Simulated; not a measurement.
# Single-point calculation, with input and output: GaAs

System: GaAs (F-43m, 2 atoms in the cell).
Method: DFT PBEsol, scalar-relativistic, plane waves, PAW, no spin polarisation.

The structure derives from a Materials Project entry. Figures and captions count atoms from 1; the log counts them from 0 in places.

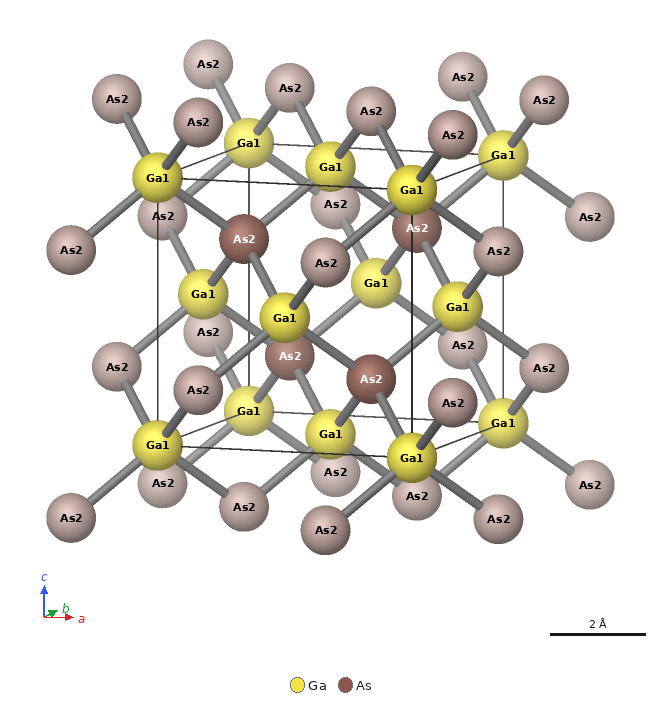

The structure as given in the input (ball-and-stick view of the cell 4 times as large as that of the calculation, set on its symmetry axes, seen slightly off an axis; neighbours outside the cell are drawn fainter; atoms are numbered from 1 in the order of the input). Near neighbours in the crystal (not all of them lie inside the picture): Ga has 4 As at 2.49 Å; As has 4 Ga at 2.49 Å.

### The input
```yaml
crystal:
  lattice:
    - [0.0, 2.8750910496, 2.8750910496]
    - [2.8750910496, 0.0, 2.8750910496]
    - [2.8750910496, 2.8750910496, 0.0]
  atoms:
    - { symbol: Ga, position: [0.0, 0.0, 0.0] }
    - { symbol: As, position: [0.25, 0.25, 0.25] }
basis:
  ecutwfc: 420
kpoints:
  mp_grid: { grid: [6, 6, 6] }
hamiltonian:
  xc: pbesol
scf:
  occupations: { method: gaussian, width: 0.1 }
output:
  forces: true
  stress: true
  eigenvalues: true
```

Hardware: 8 threads of Arm Neoverse V1, 112 GiB of memory available, shared host.

Launched with:
```bash
dft run input.yaml --threads 8 --pin off --max-ram 16384MiB --backend cpu --events-out ev --progress --plain --runs-dir out
```

### What the program printed
```
Engine: dft, aarch64-unknown-linux-gnu
Pseudopotentials: kind: paw
Pseudopotential: Ga, paw, valence charge 13, recommended cutoff 420 eV (normal), Ga.paw
Pseudopotential: As, paw, valence charge 15, recommended cutoff 420 eV (normal), As.paw
Functional definition: PBEsol
  exchange = pbesol_x
  correlation = pbesol_c
Crystal: 2 atoms, lattice volume = 47.532 Å³
Basis set: ecut = 420 eV, 941 PW (Γ), exchange–correlation on 60×60×60 points (8 copies of the dense FFT grid, shifted against one another)
Bands: 18, of which v1, the nominal top of the filled ones, is band 14 counted from 1 (13 counted from 0)
Symmetry: 24 space group operations
Space group: F-43m (ITA 216), of the structure as read, at distance tolerance 3.6e-5 Å
k-points: 16 of 216 (time reversal used)
Non-local potential: Ga, projectors of the file, l = 0: 2, l = 1: 2, l = 2: 3, l = 3: 1
Non-local potential: As, projectors of the file, l = 0: 2, l = 1: 2, l = 2: 3, l = 3: 1
PAW form: soft (Blöchl's): semilocal exchange-correlation on the pseudo side does not see the compensation charge
PAW frozen core: Ga, regenerated for the run's functional, and the local potential with it (the file was generated under x = pbe(κ = 0.804, μ = 0.2195149727645171), c = pbe(β = 0.06672455060314922))
PAW frozen core: As, regenerated for the run's functional, and the local potential with it (the file was generated under x = pbe(κ = 0.804, μ = 0.2195149727645171), c = pbe(β = 0.06672455060314922))
PAW one-centre angular grid: Ga, 590 points (default); XC on 64 Gauss nodes
PAW one-centre angular grid: As, 590 points (default); XC on 64 Gauss nodes
Initial density: superposition of atomic densities (neutral atoms: chi_scale 0, normalization atom), corrected by the library's trained network
Initial wavefunctions: pseudopotential atomic-orbital guess
Functional: x = pbesol(κ = 0.804, μ = 0.12345679012345678), c = pbesol(β = 0.046)
SCF iter   1: F=—  HF=-8556.814624 eV  |F-HF|=—  |Δ(HF+E_count)|=         —  Δρ=2.92e-3  dr2=6.83e-3  ethr=1.77e-3  ⟨swp⟩=5.6  Hψ=1328  notcnv=0
preconditioner: auto → none  [insulator: Δε(μ)=0.704 eV  Ē_g=15.161 eV  σ=0.100 eV  W_gap=0.54  n_scr=14 (ndim 8)  ℏωp=22.9 eV  f_vac=0.105  D(μ)=0.15/eV (n_scr^D=0)  ε∞_Penn≈3.3]
SCF iter   2: F=—  HF=-8556.811857 eV  |F-HF|=—  |Δ(HF+E_count)|=   2.77e-3  Δρ=1.04e-3  dr2=5.44e-4  ethr=2.44e-5  ⟨swp⟩=2.3  Hψ=529  notcnv=0
SCF iter   3: F=—  HF=-8556.811885 eV  |F-HF|=—  |Δ(HF+E_count)|=   2.80e-5  Δρ=4.05e-4  dr2=8.62e-5  ethr=1.94e-6  ⟨swp⟩=2.0  Hψ=433  notcnv=0
SCF iter   4: F=—  HF=-8556.811884 eV  |F-HF|=—  |Δ(HF+E_count)|=   1.44e-6  Δρ=1.88e-4  dr2=1.10e-5  ethr=3.08e-7  ⟨swp⟩=2.0  Hψ=433  notcnv=0
SCF iter   5: F=—  HF=-8556.811889 eV  |F-HF|=—  |Δ(HF+E_count)|=   5.24e-6  Δρ=3.66e-5  dr2=3.64e-7  ethr=3.95e-8  ⟨swp⟩=2.0  Hψ=433  notcnv=0
SCF iter   6: F=-8556.811889 eV  HF=-8556.811889 eV  |F-HF|=1.62e-10  |Δ(HF+E_count)|=   3.89e-7  Δρ=2.82e-6  dr2=2.67e-9  ethr=3.57e-10  ⟨swp⟩=5.2  Hψ=1163  notcnv=0
SCF 1 converged in 6 iterations: F = -8556.811889 eV  dr2 = 2.67e-9
  greatest PAW one-centre occupation: 0.999 electrons in one spin orbital (limit 2), on the As atom at site 1 (counted from 0), in its partial waves of l = 2
SCF converged after 6 iterations
Free energy (F): -8556.811889 eV
Harris-Foulkes:  -8556.811889 eV  (|F-HF|=1.62e-10)
Internal energy: -8556.811140 eV  (E = F + TS)
E sigma→0 (E₀):  -8556.811515 eV
Entropy (-TS):   -0.000749 eV (-0.375 meV/atom)
Fermi energy:    7.456696 eV
--- Per-component energies (eV) ---
  E_band       = -332.149697
  E_kinetic    = 218.138966
  E_local      = -3992.694020  (includes V_loc(G=0)·N_el)
  E_nonlocal   = -242.212246
  E_hartree    = 2001.083197
  E_xc         = -146.502596
  E_vxc        = -136.462260  (∫ρ·V_xc dr)
  E_paw        = -3743.007811  (= ΣΔE_a)
  E_vpaw       = -181.089673  (= ΣTr[D̂ρ^β])
  E_aug_tail   = -0.000107  (compensation charges beyond the density's cutoff)
  E_ewald      = -2653.445930
  E_core_change = 1.829407  (= ΣΔE_core)
  E_smearing   = -0.000749  (= −TS)
  E_closure    = 0.000000  (closes the sum)
  Σ components = -8556.811889   (vs F -8556.811889, Δ=0.00e0)
--- Forces (eV/Å), atoms counted from 1 ---
  atom   1  Ga     0.00000000    -0.00000000    -0.00000000
  atom   2  As    -0.00000000     0.00000000     0.00000000
  max |Σ_I F_I| component: 2.17e-16 eV/Å
--- Stress (GPa, compression-positive) ---
       -2.905629       0.000000      -0.000000
        0.000000      -2.905629       0.000000
       -0.000000       0.000000      -2.905629
  P = ⅓ Tr σ = -2.9056 GPa (-29.056 kbar)
--- Band table (eV; the first three rows and the last of 16) ---
  k-point 0: bands = ["-27.7195", "-27.7195", "-27.7195", "-27.7113", "-27.7113", "-7.3240", "-7.3240", "-7.3240", "-7.2566", "-7.2566", "-5.0118", "7.3879", "7.3879", "7.3879", "7.4574", "11.0660", "11.0660", "11.0660"]
  k-point 1: bands = ["-27.7195", "-27.7194", "-27.7194", "-27.7113", "-27.7113", "-7.3420", "-7.3190", "-7.3190", "-7.2568", "-7.2568", "-4.7138", "4.6559", "7.0332", "7.0332", "8.7577", "11.5825", "11.5825", "11.8481"]
  k-point 2: bands = ["-27.7194", "-27.7190", "-27.7190", "-27.7112", "-27.7112", "-7.3746", "-7.3106", "-7.3106", "-7.2553", "-7.2553", "-3.9492", "2.1489", "6.5191", "6.5191", "8.3868", "11.9993", "11.9993", "14.2813"]
  k-point 15: bands = ["-27.7197", "-27.7186", "-27.7181", "-27.7115", "-27.7108", "-7.4100", "-7.2936", "-7.2858", "-7.2689", "-7.2508", "-2.6803", "0.8987", "4.2311", "4.3732", "10.5675", "10.6895", "14.2267", "14.5473"]
```

### Key numbers

```json
{"quantity": "outcome", "value": "converged"}
{"quantity": "space group (tolerance 0.01 Å)", "value": "F-43m (216)"}
{"quantity": "electrons treated", "value": "28"}
{"quantity": "free energy", "value": "−8556.8119 eV"}
{"quantity": "Fermi energy", "value": "7.457 eV"}
{"quantity": "gap on the k-point mesh", "value": "0.07 eV"}
{"quantity": "pressure", "value": "−2.91 GPa"}
{"quantity": "largest force (length of the vector)", "value": "under 0.001 eV/Å"}
{"quantity": "wall time", "value": "1.1 s (CPU time 2.4 s)"}
{"quantity": "peak memory", "value": "0.36 GiB"}
```
